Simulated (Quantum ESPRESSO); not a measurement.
# CrTe2: parallel and opposed starts

Aim: find out which collinear order of CrTe2 costs least.

Program: Quantum ESPRESSO 7.5. Level of theory: PBEsol with U = 3.5 eV on Cr d (ortho-atomic projectors); plane waves with GBRV 1.5 PBEsol potentials, no spin-orbit coupling. Results are calculated unless marked as measured.

## (1) Starting point

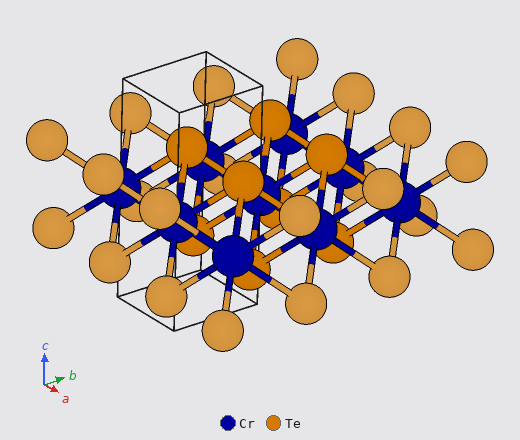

The starting structure, seen slightly off an axis (chromium blue, tellurium orange). 2×2×1 cells are drawn. Some periodic images of atoms are drawn too.

The cell comes from Materials Project 2023-11-01, a database of computed structures, and need not be the stable phase.

## (2) Run 1 (ferro +)

The signs are those of the starting moments on the seeded atoms, the atoms that are given a moment.

pw.in

```
&CONTROL
  calculation = 'scf'
  prefix = 'pwscf'
  outdir = './tmp'
  pseudo_dir = './pseudo'
  disk_io = 'nowf'
/
&SYSTEM
  ibrav = 0
  nat = 3
  ntyp = 2
  ecutwfc = 40
  ecutrho = 280
  nbnd = 22
  occupations = 'smearing'
  smearing = 'fd'
  degauss = 0.00367493
  nspin = 2
  starting_magnetization(1) = 0.2143
  starting_magnetization(2) = 0
/
&ELECTRONS
  conv_thr = 6d-09
  electron_maxstep = 150
  mixing_beta = 0.3
/
ATOMIC_SPECIES
Cr     51.9961 cr_pbesol_v1.5.uspp.F.UPF
Te    127.6000 te_pbesol_v1.uspp.F.UPF
CELL_PARAMETERS angstrom
   3.8632595901    0.0000000000    0.0000000000
  -1.9316297951    3.3456809465    0.0000000000
   0.0000000000    0.0000000000    6.1995532122
ATOMIC_POSITIONS crystal
Cr      0.0000000000    0.0000000000    0.5000000000
Te      0.3333333300    0.6666666700    0.2521245300
Te      0.6666666700    0.3333333300    0.7478754700
K_POINTS automatic
6 6 6 0 0 0
HUBBARD {ortho-atomic}
U Cr-3d 3.5000
```

Launch:

```sh
> OMP_NUM_THREADS=1 mpirun -n 4 pw.x -nk 4 -in pw.in > pw.out
```

The program printed:

```text
Program PWSCF v.7.5 starts

     Message from routine setup:
     using ibrav=0 with symmetry is DISCOURAGED, use correct ibrav instead

     K-points division:     npool     =       4
     Subspace diagonalization in iterative solution of the eigenvalue problem:

     G-vector sticks info
     --------------------
     sticks:   dense  smooth     PW     G-vecs:    dense   smooth      PW
     Sum        1039     583    187                42873    18485    3043

     Using Slab Decomposition

     bravais-lattice index     =            0
     lattice parameter (alat)  =       7.3005  a.u.
     unit-cell volume          =     540.7486 (a.u.)^3
     number of atoms/cell      =            3
     number of atomic types    =            2
     number of electrons       =        26.00
     number of Kohn-Sham states=           22
     kinetic-energy cutoff     =      40.0000  Ry
     charge density cutoff     =     280.0000  Ry
     scf convergence threshold =      6.0E-09
     mixing beta               =       0.3000
     number of iterations used =            8  plain     mixing
     Exchange-correlation= SLA  PW   PSX  PSC
                           (   1   4  10   8   0   0   0)
     Hubbard projectors: ortho-atomic
     Hubbard parameters of DFT+U (Dudarev formulation) in eV:
     U(Cr-3d) =  3.5000

     Internal variables: lda_plus_u =T, lda_plus_u_kind = 0

     Internal variables: orbital_resolved =F, hub_pot_fix =F, apply_U = F

     celldm(1)=   7.300503  celldm(2)=   0.000000  celldm(3)=   0.000000
     celldm(4)=   0.000000  celldm(5)=   0.000000  celldm(6)=   0.000000

     crystal axes: (cart. coord. in units of alat)
               a(1) = (   1.000000   0.000000   0.000000 )
               a(2) = (  -0.500000   0.866025   0.000000 )
               a(3) = (   0.000000   0.000000   1.604747 )

     reciprocal axes: (cart. coord. in units 2 pi/alat)
               b(1) = (  1.000000  0.577350 -0.000000 )
               b(2) = (  0.000000  1.154701  0.000000 )
               b(3) = (  0.000000 -0.000000  0.623151 )

     PseudoPot. # 1 for Cr read from file:
     cr_pbesol_v1.5.uspp.F.UPF
     Pseudo is Ultrasoft + core correction, Zval = 14.0
     Generated by new atomic code, or converted to UPF format
     Using radial grid of  857 points,  6 beta functions with:
                l(1) =   0
                l(2) =   0
                l(3) =   1
                l(4) =   1
                l(5) =   2
                l(6) =   2
     Q(r) pseudized with  8 coefficients,  rinner =    0.950   0.950   0.950
                                                       0.950   0.950

     PseudoPot. # 2 for Te read from file:
     te_pbesol_v1.uspp.F.UPF
     Pseudo is Ultrasoft + core correction, Zval =  6.0
     Generated by new atomic code, or converted to UPF format
     Using radial grid of  891 points,  5 beta functions with:
                l(1) =   0
                l(2) =   0
                l(3) =   1
                l(4) =   1
                l(5) =   2
     Q(r) pseudized with  6 coefficients,  rinner =    1.800   1.800   1.800
                                                       1.800   1.800

     atomic species   valence    mass     pseudopotential
     Cr               14.00    51.99610     Cr( 1.00)
     Te                6.00   127.60000     Te( 1.00)

     Starting magnetic structure
     atomic species   magnetization
     Cr              0.214
     Te              0.000

     12 Sym. Ops., with inversion, found

   Cartesian axes

     site n.     atom                  positions (alat units)
         1        Cr     tau(   1) = (   0.0000000   0.0000000   0.8023734  )
         2        Te     tau(   2) = (  -0.0000000   0.5773503   0.4045960  )
         3        Te     tau(   3) = (   0.5000000   0.2886751   1.2001507  )

     number of k points=    34  Fermi-Dirac smearing, width (Ry)=  0.0037
                       cart. coord. in units 2pi/alat
        k(    1) = (   0.0000000   0.0000000   0.0000000), wk =   0.0046296
        k(    2) = (   0.0000000   0.0000000   0.1038585), wk =   0.0092593
        k(    3) = (   0.0000000   0.0000000   0.2077171), wk =   0.0092593
        k(    4) = (   0.0000000   0.0000000  -0.3115756), wk =   0.0046296
        k(    5) = (   0.0000000   0.1924501   0.0000000), wk =   0.0277778
        [... 29 further k-points ...]

     Dense  grid:    42873 G-vectors     FFT dimensions: (  40,  40,  64)

     Smooth grid:    18485 G-vectors     FFT dimensions: (  30,  30,  48)

     Generating pointlists ...
     new r_m :   0.2892 (alat units)  2.1114 (a.u.) for type    1
     new r_m :   0.2892 (alat units)  2.1114 (a.u.) for type    2

     Initial potential from superposition of free atoms

     starting charge      24.9996, renormalised to      26.0000

     negative rho (up, down):  9.658E-04 6.224E-04

     STARTING HUBBARD OCCUPATIONS:

     =================== HUBBARD OCCUPATIONS ===================
     ------------------------ ATOM    1 ------------------------
     Tr[ns(  1)] (up, down, total) =   3.40000  0.00000  3.40000
     Atomic magnetic moment for atom   1 =   3.40000
     [... lines left out ...]
     Number of occupied Hubbard levels =    3.4000

     Atomic wfc used for Hubbard projectors are orthogonalized

     Starting wfcs are   18 randomized atomic wfcs +    4 random wfcs

     Self-consistent Calculation

     iteration #  1     ecut=    40.00 Ry     beta= 0.30
     Davidson diagonalization with overlap
     ethr =  1.00E-02,  avg # of iterations =  5.6

     =================== HUBBARD OCCUPATIONS ===================
     ------------------------ ATOM    1 ------------------------
     Tr[ns(  1)] (up, down, total) =   3.65371  0.45195  4.10566
     Atomic magnetic moment for atom   1 =   3.20176
     [... lines left out ...]
     Number of occupied Hubbard levels =    4.1057

     negative rho (up, down):  6.341E-04 1.031E-03

     total energy              =    -228.03536787 Ry
     estimated scf accuracy    <       0.40906521 Ry

     total magnetization       =     2.56 Bohr mag/cell
     absolute magnetization    =     3.73 Bohr mag/cell

     iteration #  2     ecut=    40.00 Ry     beta= 0.30
     Davidson diagonalization with overlap
     ethr =  1.57E-03,  avg # of iterations =  1.9

     negative rho (up, down):  3.743E-04 1.172E-03

     total energy              =    -228.08513543 Ry
     estimated scf accuracy    <       0.29016239 Ry

     total magnetization       =     2.99 Bohr mag/cell
     absolute magnetization    =     4.16 Bohr mag/cell

     iteration #  3     ecut=    40.00 Ry     beta= 0.30
     Davidson diagonalization with overlap
     ethr =  1.12E-03,  avg # of iterations =  1.1

     negative rho (up, down):  3.863E-05 1.450E-03

     total energy              =    -228.12623954 Ry
     estimated scf accuracy    <       0.03298749 Ry

     total magnetization       =     2.91 Bohr mag/cell
     absolute magnetization    =     3.98 Bohr mag/cell

     [... further iterations left out ...]

     iteration #  9     ecut=    40.00 Ry     beta= 0.30
     Davidson diagonalization with overlap
     ethr =  6.10E-08,  avg # of iterations =  2.0

     negative rho (up, down):  0.000E+00 3.807E-03

     total energy              =    -228.13739339 Ry
     estimated scf accuracy    <       0.00000200 Ry

     total magnetization       =     2.94 Bohr mag/cell
     absolute magnetization    =     4.35 Bohr mag/cell

     iteration # 10     ecut=    40.00 Ry     beta= 0.30
     Davidson diagonalization with overlap
     ethr =  7.70E-09,  avg # of iterations =  1.6

     negative rho (up, down):  0.000E+00 3.822E-03

     total energy              =    -228.13739359 Ry
     estimated scf accuracy    <       0.00000064 Ry

     total magnetization       =     2.94 Bohr mag/cell
     absolute magnetization    =     4.35 Bohr mag/cell

     iteration # 11     ecut=    40.00 Ry     beta= 0.30
     Davidson diagonalization with overlap
     ethr =  2.45E-09,  avg # of iterations =  2.1

     negative rho (up, down):  0.000E+00 3.822E-03

     total energy              =    -228.13739459 Ry
     estimated scf accuracy    <       0.00000006 Ry

     total magnetization       =     2.94 Bohr mag/cell
     absolute magnetization    =     4.36 Bohr mag/cell

     iteration # 12     ecut=    40.00 Ry     beta= 0.30
     Davidson diagonalization with overlap
     ethr =  2.46E-10,  avg # of iterations =  2.1

     negative rho (up, down):  0.000E+00 3.823E-03

     Magnetic moment per site  (integrated on atomic sphere of radius R)
     atom   1 (R=0.289)  charge= 12.5098  magn=  3.3616
     atom   2 (R=0.289)  charge=  3.1579  magn= -0.2059
     atom   3 (R=0.289)  charge=  3.1579  magn= -0.2059

     End of self-consistent calculation

     =================== HUBBARD OCCUPATIONS ===================
     ------------------------ ATOM    1 ------------------------
     Tr[ns(  1)] (up, down, total) =   4.11509  0.45955  4.57464
     Atomic magnetic moment for atom   1 =   3.65554
     [... lines left out ...]
     Number of occupied Hubbard levels =    4.5746

     [... lines left out ...]
     the Fermi energy is     7.1183 ev

!    total energy              =    -228.13739466 Ry
     estimated scf accuracy    <          4.7E-09 Ry
     smearing contrib. (-TS)   =      -0.00060226 Ry
     internal energy E=F+TS    =    -228.13679240 Ry

     The total energy is F=E-TS. E is the sum of the following terms:
     one-electron contribution =    -150.30123696 Ry
     hartree contribution      =      83.82314118 Ry
     xc contribution           =     -51.11765324 Ry
     ewald contribution        =    -110.66681504 Ry
     Hubbard energy            =       0.12577166 Ry

     total magnetization       =     2.94 Bohr mag/cell
     absolute magnetization    =     4.36 Bohr mag/cell

     convergence has been achieved in  12 iterations

=------------------------------------------------------------------------------=
   JOB DONE.
=------------------------------------------------------------------------------=
```

Elapsed: 15 s, on 4 MPI ranks of Arm Neoverse V2, shared host; peak memory 0.48 GiB.

Spin moment in the atom's sphere by atom:

```csv
atom,spin moment in the atom's sphere (μB)
Cr1,3.36
Te2,-0.21
Te3,-0.21
```

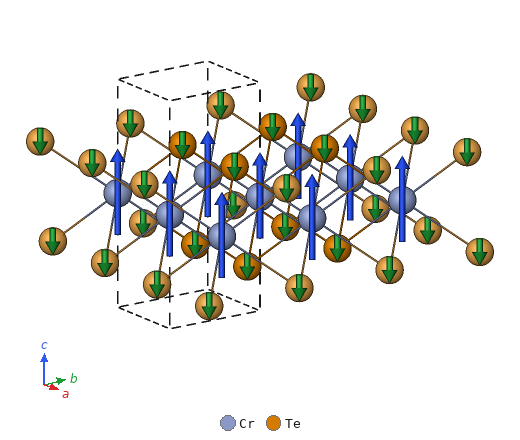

Spin moment in the atom's sphere as arrows, the longest 3.36 μB. Up and down stand for the sign. Arrows give size and sign along the axis of quantisation, drawn up and down the page. Each arrow also spans its atom, so small moments look longer than they are. The two directions have two colours. 2×2×1 cells are drawn. Some periodic images of atoms are drawn too.

This step gave:

- smearing term TS: 0.008194 eV
- magnetization: 2.94 μB
- absolute magnetization: 4.357 μB
- final state: ferromagnetic

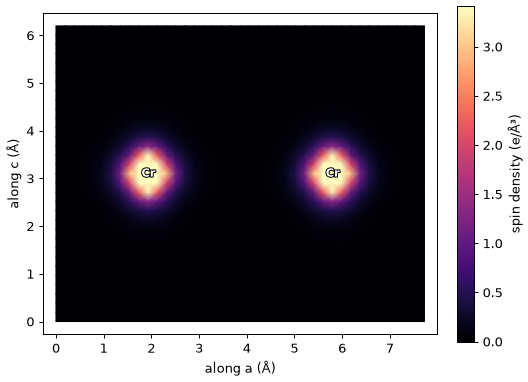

Spin density in the ac plane at fractional y = 0.000, with atoms of Cr within 0.2 Å of it. The map starts off the cell's origin, so that atoms lie inside it.

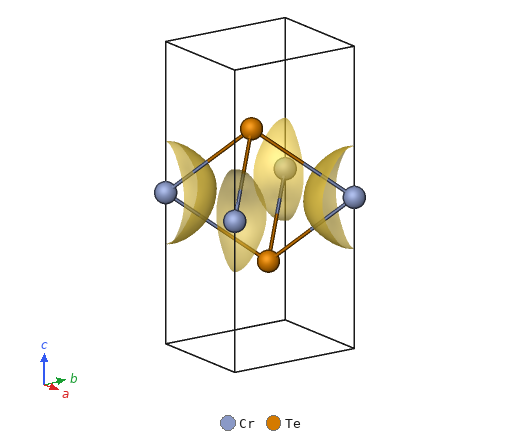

Surface of spin density = 0.15 e/Å³, which holds about 70 % of the integral of its size.

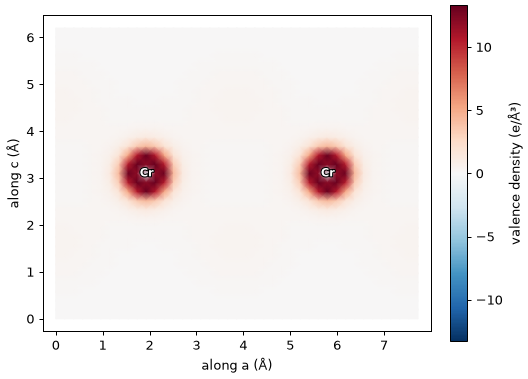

Valence density in the ac plane at fractional y = 0.000, with atoms of Cr within 0.2 Å of it. It is the smooth field of the valence electrons, not physical close to the nuclei. The map starts off the cell's origin, so that atoms lie inside it.

(Part 1 of 2 ends here.)

[Logs and program files are shortened in this print: banners, set-up blocks, solver, clock and traceback lines can be left out without a mark of their own.]

[Logs are printed without paths, hosts, clocks, repeated set-up lines and the standing remarks that a program may print on its own settings, such as how far it seeks lower states.]

[Hosts, paths, dates, database ids (printed as entryN), source tags and the programs' standing remarks are cut or masked in the printed files.]

[Where a cell is said to come from a database of computed structures, the database is the Materials Project.]
